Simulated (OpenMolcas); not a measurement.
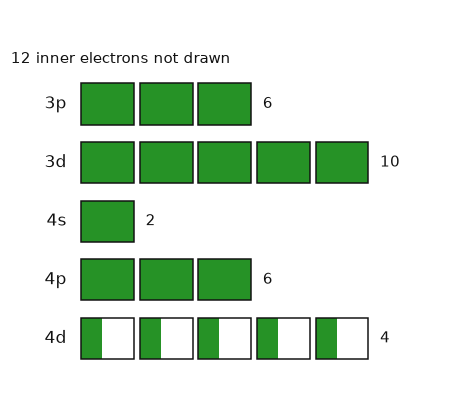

The outer shells of the leading configuration of the lowest level: a box for each of the 2l + 1 orbitals, shaded by the share of the shell that is filled, with the electron count at the right.

Run report: Rh⁵⁺, multiconfigurational calculation (part 1 of 2)

System: Rh⁵⁺.
Method: state-averaged CASSCF, active space 4 electrons in the shell 4d, basis ANO-R0, X2C scalar Hamiltonian, spin-orbit coupling by RASSI with atomic mean-field integrals (OpenMolcas).

Input:
```
&GATEWAY
Coord
1

Rh 0.0 0.0 0.0
Basis=ANO-R0
Group=XYZ
NoMove
AngMom=0.0 0.0 0.0
AMFI
&SEWARD
&RASSCF
FileOrb=start.orb
Symmetry=1
Spin=5
nActEl=4 0 0
Inactive=9 9
Ras2=5 0
CIRoot=5 5 1
SDav=5
CIMx=300
Iter=120 100
PrWF=0.3
OrbListing=Nothing
MaxOrb=0
Atom
>>> COPY $Project.JobIph JOB001
&RASSCF
FileOrb=start.orb
Symmetry=1
Spin=3
nActEl=4 0 0
Inactive=9 9
Ras2=5 0
CIRoot=45 45 1
SDav=45
CIMx=300
Iter=120 100
PrWF=0.3
OrbListing=Nothing
MaxOrb=0
Atom
>>> COPY $Project.JobIph JOB002
&RASSCF
FileOrb=start.orb
Symmetry=1
Spin=1
nActEl=4 0 0
Inactive=9 9
Ras2=5 0
CIRoot=50 50 1
SDav=50
CIMx=300
Iter=120 100
PrWF=0.3
OrbListing=Nothing
MaxOrb=0
Atom
>>> COPY $Project.JobIph JOB003
&RASSI
NrOfJobIphs=3 5 45 35
1 2 3 4 5
1 2 3 4 5 6 7 8 9 10 11 12 13 14 15 16 17 18 19 20 21 22 23 24 25 26 27
28 29 30 31 32 33 34 35 36 37 38 39 40 41 42 43 44 45
1 2 3 4 5 6 7 8 9 10 11 12 13 14 15 16 17 18 19 20 21 22 23 24 25 26 27
28 29 30 31 32 33 34 35
IphNames
JOB001
JOB002
JOB003
EJob
SpinOrbit
DIPRint=1.0
SOCoupling=1000.0
Subsets=2
MEES
Property=10
'ANGMOM' 1 'ANGMOM' 2 'ANGMOM' 3 'MLTPL  1' 1 'MLTPL  1' 2 'MLTPL  1' 3
'AMFI' 1 'AMFI' 2 'AMFI' 3 'MLTPL  2' 6
SOProperty=3
'ANGMOM' 1 'ANGMOM' 2 'ANGMOM' 3
```

The file start.orb holds starting orbitals from an earlier step. A driver script formed the levels outside the program, from RASSI's spin-orbit matrix and the active-space energies, averaged over the components of each term or state.

Hardware: 1 thread of Intel Xeon (Sapphire Rapids), 176 GiB of memory available, shared host.

Launched with:
```bash
OMP_NUM_THREADS=1 MOLCAS_MEM=2252 MOLCAS_PROJECT=a pymolcas a.inp > a.log  # once for each step of the input, in one work folder
```

Log (extracts):
```
--- SEWARD ---
Basis set label: RH.ANO-R...5S3P2D.

      Electronic valence basis set:
      ------------------
      Associated Effective Charge  45.000000 au
      Associated Actual Charge     45.000000 au
      Nuclear Model: Finite nucleus - Gaussian distribution
        Gaussian exponent, Xi/bohr**(-2):  2.08466E+08

      Shell  nPrim  nBasis  Cartesian Spherical Contaminant
         s      23       5        X
         p      16       3        X
         d      12       2                 X
                  Relativistic X2C integrals
                  Atomic mean-field integrals
--- RASSCF ---
Wave function specifications:
      -----------------------------

      Number of closed shell electrons          36
      Number of electrons in active shells       4
      Max number of holes in RAS1 space          0
      Max nr of electrons in RAS3 space          0
      Number of inactive orbitals               18
      Number of active orbitals                  5
      Number of secondary orbitals               1
      Spin quantum number                      2.0
      State symmetry                             1
Orbital specifications:
      -----------------------

      Symmetry species                           1   2
                                                ag  au
      Frozen orbitals                            0   0
      Inactive orbitals                          9   9
      Active orbitals                            5   0
      RAS1 orbitals                              0   0
      RAS2 orbitals                              5   0
      RAS3 orbitals                              0   0
      Secondary orbitals                         1   0
      Deleted orbitals                           0   0
      Number of basis functions                 15   9
      Number of CSFs                             5
      Number of root(s) required                 5
      Iter CI   SX   CI       RASSCF       Energy    max ROT     max BLB   max BLB  Level Ln srch  Step   QN
          iter iter root      energy       change     param      element    value   shift minimum  type update
 Nr of preliminary CI iterations:   1
      Total energies have been shifted. Add                -4000.00 au
        1   1    5    0  -774.73772668    0.00E+00  -2.61E-02    9  15 1  2.75E-01*  0.00   0.00    SX    NO
        2   1    4    0  -774.74741730   -9.69E-03* -1.44E-03    9  15 1  1.52E-02*  0.00   0.00    SX    NO
        3   1    4    0  -774.74744059   -2.33E-05*  8.33E-05    9  15 1  8.77E-04*  0.00   0.00    SX    NO
        4   1    3    0  -774.74744067   -7.79E-08* -4.85E-06    9  15 1  5.11E-05   0.00   0.00    SX    NO
        5   1    2    0  -774.74744067   -2.69E-10   3.01E-07    9  15 1  2.99E-06   0.00   1.06    QN   YES
      Convergence after  5 iterations
        6   1    2    0  -774.74744067   -9.09E-13   3.01E-07    2  15 1 -2.01E-07   0.00   1.06    QN   YES
      Natural orbitals and occupation numbers for root  1
      sym 1:   1.000000   1.000000   1.000000   0.000000   1.000000
      Natural orbitals and occupation numbers for root  2
      sym 1:   1.000000   1.000000  -0.000000   1.000000   1.000000
      Natural orbitals and occupation numbers for root  3
      sym 1:   1.000000  -0.000000   1.000000   1.000000   1.000000
::    RASSCF root number  1 Total energy:  -4774.74744067
::    RASSCF root number  2 Total energy:  -4774.74744067
::    RASSCF root number  3 Total energy:  -4774.74744067
::    RASSCF root number  4 Total energy:  -4774.74744067
::    RASSCF root number  5 Total energy:  -4774.74744067
--- RASSCF ---
Wave function specifications:
      -----------------------------

      Number of closed shell electrons          36
      Number of electrons in active shells       4
      Max number of holes in RAS1 space          0
      Max nr of electrons in RAS3 space          0
      Number of inactive orbitals               18
      Number of active orbitals                  5
      Number of secondary orbitals               1
      Spin quantum number                      1.0
      State symmetry                             1
Orbital specifications:
      -----------------------

      Symmetry species                           1   2
                                                ag  au
      Frozen orbitals                            0   0
      Inactive orbitals                          9   9
      Active orbitals                            5   0
      RAS1 orbitals                              0   0
      RAS2 orbitals                              5   0
      RAS3 orbitals                              0   0
      Secondary orbitals                         1   0
      Deleted orbitals                           0   0
      Number of basis functions                 15   9
      Number of CSFs                            45
      Number of root(s) required                45
      Iter CI   SX   CI       RASSCF       Energy    max ROT     max BLB   max BLB  Level Ln srch  Step   QN
          iter iter root      energy       change     param      element    value   shift minimum  type update
 Nr of preliminary CI iterations:   1
      Total energies have been shifted. Add                -4000.00 au
        1   1    2    0  -774.63202712    0.00E+00  -2.77E-04    4  10 1 -4.34E-03*  0.00   0.00    SX    NO
        2   1    2    0  -774.63203415   -7.03E-06*  4.30E-06    4  10 1 -6.34E-05   0.00   0.00    SX    NO
        3   1    2    0  -774.63203415   -1.77E-09  -3.11E-07    9  15 1  3.28E-06   0.00   0.00    SX    NO
        4   1    2    0  -774.63203415    0.00E+00  -1.91E-08    9  15 1  2.01E-07   0.00   0.00    SX    NO
      Convergence after  4 iterations
        5   1    2    0  -774.63203415   -4.55E-12  -1.91E-08    9  15 1  1.19E-08   0.00   0.00    SX    NO
      Natural orbitals and occupation numbers for root  1
      sym 1:   0.456674   0.956715   0.878669   1.066711   0.641231
      Natural orbitals and occupation numbers for root  2
      sym 1:   0.472527   0.942784   0.675866   0.797747   1.111076
      Natural orbitals and occupation numbers for root  3
      sym 1:   0.612655   1.080006   0.980698   0.847167   0.479474
::    RASSCF root number  1 Total energy:  -4774.67158416
::    RASSCF root number  2 Total energy:  -4774.67158416
::    RASSCF root number  3 Total energy:  -4774.67158416
::    RASSCF root number  4 Total energy:  -4774.67158416
::    RASSCF root number  5 Total energy:  -4774.67158416
::    RASSCF root number  6 Total energy:  -4774.67158416
::    RASSCF root number  7 Total energy:  -4774.67158416
::    RASSCF root number  8 Total energy:  -4774.67158416
::    RASSCF root number  9 Total energy:  -4774.67158416
::    RASSCF root number 10 Total energy:  -4774.67158416
::    RASSCF root number 11 Total energy:  -4774.67158416
::    RASSCF root number 12 Total energy:  -4774.66223119
::    RASSCF root number 13 Total energy:  -4774.66223119
::    RASSCF root number 14 Total energy:  -4774.66223119
::    RASSCF root number 15 Total energy:  -4774.66020758
::    RASSCF root number 16 Total energy:  -4774.66020758
::    RASSCF root number 17 Total energy:  -4774.66020758
::    RASSCF root number 18 Total energy:  -4774.66020758
::    RASSCF root number 19 Total energy:  -4774.66020758
::    RASSCF root number 20 Total energy:  -4774.66020758
::    RASSCF root number 21 Total energy:  -4774.66020758
::    RASSCF root number 22 Total energy:  -4774.65236385
::    RASSCF root number 23 Total energy:  -4774.65236385
::    RASSCF root number 24 Total energy:  -4774.65236385
::    RASSCF root number 25 Total energy:  -4774.65236385
::    RASSCF root number 26 Total energy:  -4774.65236385
::    RASSCF root number 27 Total energy:  -4774.65236385
::    RASSCF root number 28 Total energy:  -4774.65236385
::    RASSCF root number 29 Total energy:  -4774.65236385
::    RASSCF root number 30 Total energy:  -4774.65236385
--- RASSCF ---
Wave function specifications:
      -----------------------------

      Number of closed shell electrons          36
      Number of electrons in active shells       4
      Max number of holes in RAS1 space          0
      Max nr of electrons in RAS3 space          0
      Number of inactive orbitals               18
      Number of active orbitals                  5
      Number of secondary orbitals               1
      Spin quantum number                      0.0
      State symmetry                             1
Orbital specifications:
      -----------------------

      Symmetry species                           1   2
                                                ag  au
      Frozen orbitals                            0   0
      Inactive orbitals                          9   9
      Active orbitals                            5   0
      RAS1 orbitals                              0   0
      RAS2 orbitals                              5   0
      RAS3 orbitals                              0   0
      Secondary orbitals                         1   0
      Deleted orbitals                           0   0
      Number of basis functions                 15   9
      Number of CSFs                            50
      Number of root(s) required                50
      Iter CI   SX   CI       RASSCF       Energy    max ROT     max BLB   max BLB  Level Ln srch  Step   QN
          iter iter root      energy       change     param      element    value   shift minimum  type update
 Nr of preliminary CI iterations:   1
      Total energies have been shifted. Add                -4000.00 au
        1   1    2    0  -774.57433441    0.00E+00  -1.40E-04    8  14 1 -2.20E-03*  0.00   0.00    SX    NO
        2   1    2    0  -774.57433617   -1.76E-06* -2.16E-06    8  14 1 -3.27E-05   0.00   0.00    SX    NO
        3   1    2    0  -774.57433617   -4.58E-10   1.57E-07    9  15 1  1.65E-06   0.00   0.00    SX    NO
        4   1    1    0  -774.57433617    2.73E-12   0.00E+00    9  15 1  1.01E-07   0.00   0.00    SX    NO
      Convergence after  4 iterations
        5   1    1    0  -774.57433617    9.09E-13   0.00E+00    9  15 1  1.01E-07   0.00   0.00    SX    NO
      Natural orbitals and occupation numbers for root  1
      sym 1:   0.714423   0.878696   1.028708   1.122008   0.256165
      Natural orbitals and occupation numbers for root  2
      sym 1:   0.437272   0.534467   1.132446   1.023796   0.872019
      Natural orbitals and occupation numbers for root  3
      sym 1:   1.102803   0.852830   0.325561   0.665252   1.053554
::    RASSCF root number  1 Total energy:  -4774.63365763
::    RASSCF root number  2 Total energy:  -4774.63365763
::    RASSCF root number  3 Total energy:  -4774.63365763
::    RASSCF root number  4 Total energy:  -4774.63365763
::    RASSCF root number  5 Total energy:  -4774.63365763
::    RASSCF root number  6 Total energy:  -4774.63365763
::    RASSCF root number  7 Total energy:  -4774.63365763
::    RASSCF root number  8 Total energy:  -4774.63365763
::    RASSCF root number  9 Total energy:  -4774.63365763
::    RASSCF root number 10 Total energy:  -4774.63365763
::    RASSCF root number 11 Total energy:  -4774.63365763
::    RASSCF root number 12 Total energy:  -4774.63365763
::    RASSCF root number 13 Total energy:  -4774.63365763
::    RASSCF root number 14 Total energy:  -4774.62690373
::    RASSCF root number 15 Total energy:  -4774.62690373
::    RASSCF root number 16 Total energy:  -4774.62690373
::    RASSCF root number 17 Total energy:  -4774.62690373
::    RASSCF root number 18 Total energy:  -4774.62690373
::    RASSCF root number 19 Total energy:  -4774.62690373
::    RASSCF root number 20 Total energy:  -4774.62690373
::    RASSCF root number 21 Total energy:  -4774.62690373
::    RASSCF root number 22 Total energy:  -4774.62690373
::    RASSCF root number 23 Total energy:  -4774.60717836
::    RASSCF root number 24 Total energy:  -4774.59839937
::    RASSCF root number 25 Total energy:  -4774.59839937
::    RASSCF root number 26 Total energy:  -4774.59839937
::    RASSCF root number 27 Total energy:  -4774.59839937
::    RASSCF root number 28 Total energy:  -4774.59839937
::    RASSCF root number 29 Total energy:  -4774.57600012
::    RASSCF root number 30 Total energy:  -4774.57600012
```

(Continued in part 2.) Outcome of the run: converged.

The OpenMolcas run behind this took 20 s (wall time) on one thread of Intel Xeon Platinum 8488C (Sapphire Rapids). The machine was shared, so the time is rough.
